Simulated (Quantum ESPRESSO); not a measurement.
# SnIr seen along its three axes

SnIr (space group P6₃/mmc, No. 194), a = 3.963 Å and c = 5.621 Å. The picture shows the structure after relaxing cell and atoms with vdW-DF in Quantum ESPRESSO.

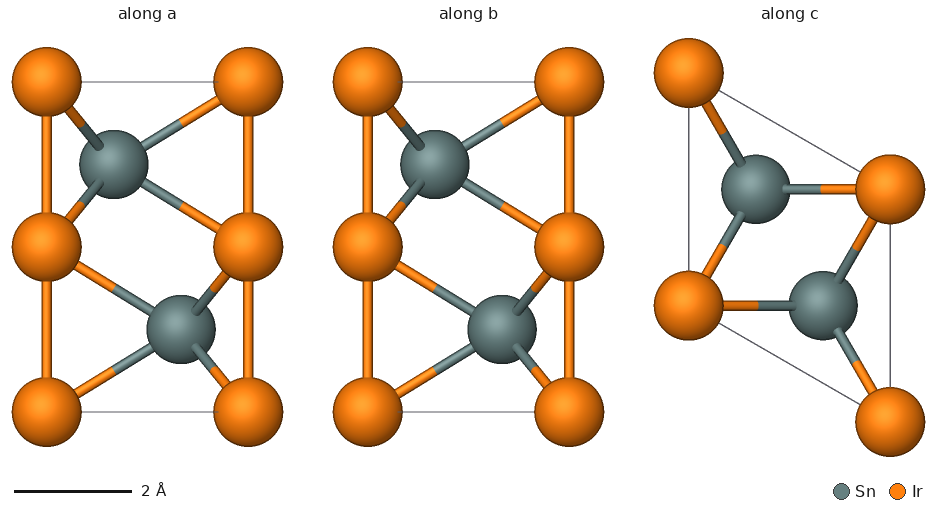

Down c the outline of the cell is a rhombus with angles of 60° and 120°, 3.96 Å on a side. The other two views show the cell's height c = 5.62 Å.

Atoms that lie behind one another merge in such a view: the 14 balls drawn show at 8 places down a, 8 places down b and 6 places down c.

Run time: 3.2 min on 4 MPI ranks of Arm Neoverse V2, shared host (Quantum ESPRESSO's pw.x, cell relaxation, vdW-DF-cx, SnIr, 4 atoms, k-mesh 9×9×6, cutoff 612.3 eV).

[This study's Quantum ESPRESSO runs used version 7.5.]
